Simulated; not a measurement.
# The crystal structure of La₃Te₄

La₃Te₄, cubic, space group I4̄3d (No. 220), a = 9.549 Å. This is the relaxed structure, by PBE with D3(BJ) dispersion.

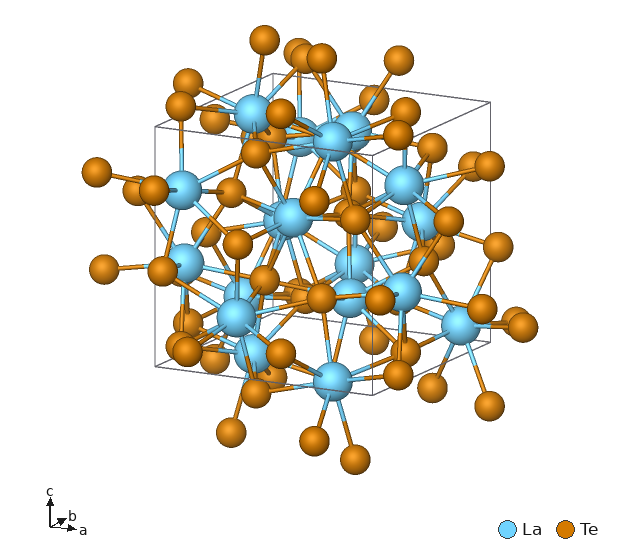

The frame is the conventional cell. Atoms beyond the cell are drawn where they complete the neighbours of those inside.

Each La has eight Te neighbours, four at 3.24 Å and four at 3.37 Å. Each Te is bound to six La. The bonds link all atoms into one three-dimensional net.

With 4 formula units in a cell of 870.7 Å³ the density is 7.07 g/cm³.

The run (cell relaxation, PBE+D3(BJ), La3Te4, 14 atoms, k-mesh 6×6×6, cutoff 420 eV) took 84 s on 8 threads of Arm Neoverse V2, shared host.
